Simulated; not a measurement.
## CH7FOSi: single-point calculation

- system: CH7FOSi
- method: RKS PBE0-D4/def2-TZVPP

The geometry is the product side of a reaction. The reaction was set up to form Si1–F7 and O2–H6 and to break Si1–O2 and H6–F7 (atoms counted from 1 in the order of the input); sticks are drawn by distance alone. The geometry comes from this level: PBE0-D4/def2-TZVP.

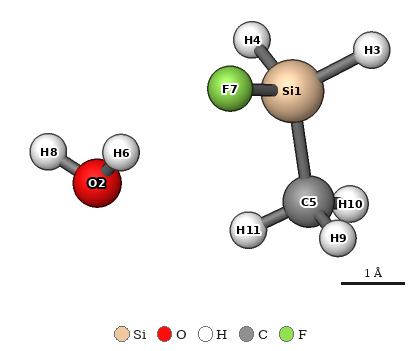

**Figure 1.** The input geometry (ball-and-stick view, seen at a tilt; atoms are numbered from 1 in the order of the input). Bond lengths as drawn: C–H 1.09 Å, C–Si 1.85 Å, F–Si 1.62 Å, H–O 0.96 Å and H–Si 1.48 to 1.49 Å.

The input:
```yaml
crystal:
  periodic: [false, false, false]
  atoms:
    - {symbol: Si, position_ang: [-0.563348, 0.056633, -1.080429]}
    - {symbol: O, position_ang: [1.342732, 1.201287, 1.528365]}
    - {symbol: H, position_ang: [-1.000910, -0.425682, -2.415159]}
    - {symbol: H, position_ang: [-1.387713, 1.222394, -0.677507]}
    - {symbol: C, position_ang: [-0.570159, -1.285398, 0.189827]}
    - {symbol: H, position_ang: [1.623841, 1.178344, 0.607985]}
    - {symbol: F, position_ang: [0.947162, 0.601707, -1.279452]}
    - {symbol: H, position_ang: [1.339452, 2.129954, 1.768761]}
    - {symbol: H, position_ang: [0.051143, -2.127985, -0.121997]}
    - {symbol: H, position_ang: [-1.589393, -1.652591, 0.340509]}
    - {symbol: H, position_ang: [-0.192707, -0.898662, 1.138998]}
basis:
  gaussian: {orbitals: def2-TZVPP}
hamiltonian: {xc: pbe0, dispersion: d4}
output: {orbitals: {seedname: orbitals}}
```

Launch command:
```bash
dft run in.yaml --threads 4 --pin off --events-out ev --progress --plain --max-ram 9574MiB
```

Log:
```
Functional definition: PBE0
  name "PBE0"
  cite "Adamo & Barone, J. Chem. Phys. 110, 6158 (1999) doi:10.1063/1.478522"
  cite "Perdew, Burke & Ernzerhof, Phys. Rev. Lett. 77, 3865 (1996) doi:10.1103/PhysRevLett.77.3865"
  parent pbe
  parameter a = 0.25
  parameter kappa = 0.804
  parameter beta = 0.06672455060314922
  exchange = (1 - a)*pbe_x(kappa = kappa, mu = beta*pi^2/3) + a*exact_x
  correlation = pbe_c(beta = beta)
1191 factors; their error is unknown
mean field evaluation 1: about -13778.8948 eV, gradient 7.2e1 eV
mean field evaluation 2: about -13771.8540 eV, gradient 9.4e1 eV
mean field evaluation 4: about -13788.0953 eV, gradient 3.7e0 eV
mean field evaluation 8: about -13788.1479 eV, gradient 4.4e-2 eV
mean field -13788.14794851 eV, -506.7050911653 hartree, gradient 3.6e-5 eV, S^2 0.000000; 0 other end points of the search recorded, 0 dependent functions left out
reference -13788.14797979 eV, -506.7050923148 hartree; 22, 22 occupied and 211, 211 virtual orbitals, 1191 factors
Total energy: -13788.28228521 eV, -506.7100279479 hartree
```

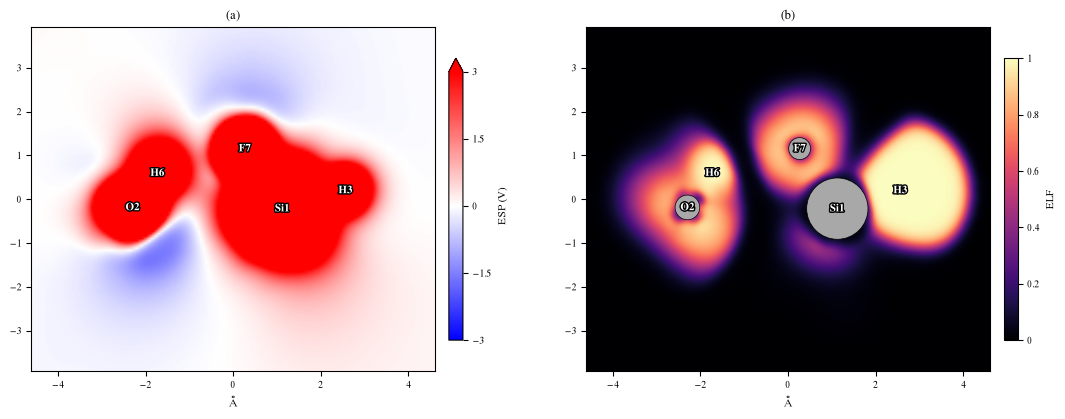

**Figure 2.** (a) electrostatic potential; (b) electron localisation function on the plane of atoms H3, Si1 and F7. Grey discs, where drawn, cover atomic cores. The section cuts through Si, O, H and F sites. F7···H6 (2.09 Å): the ELF is only about 0.05 between them (by its geometry a hydrogen bond between the two molecules, with no shared pair). Si–F (1.62 Å): the ELF peaks at about 0.85 between the atoms. Si–H (1.49 Å): the ELF climbs to about 1 towards the hydrogen.

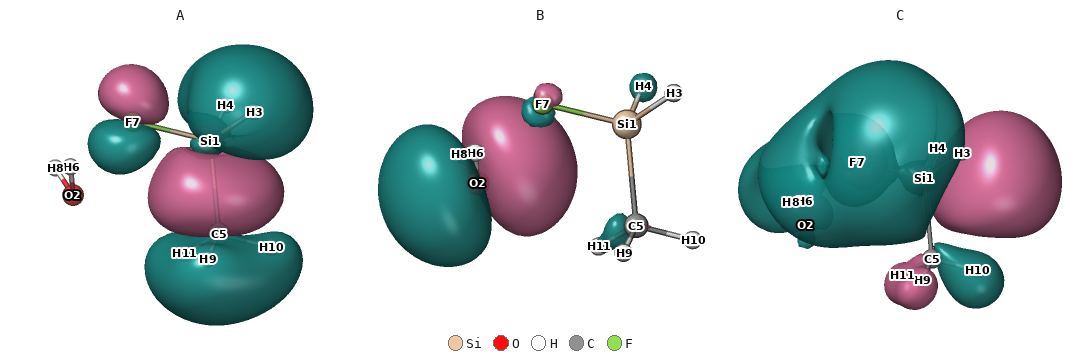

**Figure 3.** Three frontier orbitals at ±0.06 Å⁻³ᐟ² (teal and pink are the two phases). A is the HOMO−1 (−9.19 eV). Its weight (Hirshfeld) is mainly on C5 (35 %), Si1 (25 %) and H3 (10 %). B is the HOMO (−8.87 eV). C is the LUMO (0.35 eV). Its weight (Hirshfeld) is mainly on Si1 (50 %) and F7 (10 %). The HOMO–LUMO gap is 9.22 eV between the orbital energies.

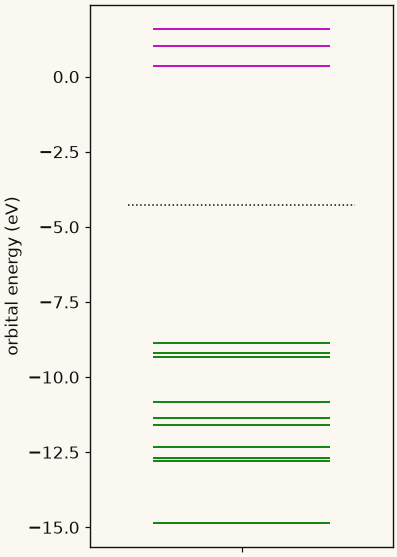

**Figure 4.** Orbital energies near the frontier; the dotted line parts filled from empty levels, and levels within 0.02 eV of each other stand side by side. Highest filled −8.87 eV, lowest empty 0.35 eV, 9.22 eV apart.

Summary:

```json
{"quantity": "outcome", "value": "converged"}
{"quantity": "total energy", "value": "−13788.2823 eV"}
{"quantity": "mean-field energy", "value": "−13788.1480 eV"}
{"quantity": "dispersion energy", "value": "−0.1343 eV"}
{"quantity": "SCF solution under orbital rotations", "value": "stable"}
{"quantity": "HOMO", "value": "−8.87 eV"}
{"quantity": "LUMO", "value": "0.35 eV"}
{"quantity": "hardware", "value": "4 threads of Arm Neoverse V1, 23 GiB of memory available, shared host"}
{"quantity": "wall time", "value": "2 s (CPU time 7.2 s)"}
{"quantity": "peak memory", "value": "0.5 GiB"}
```
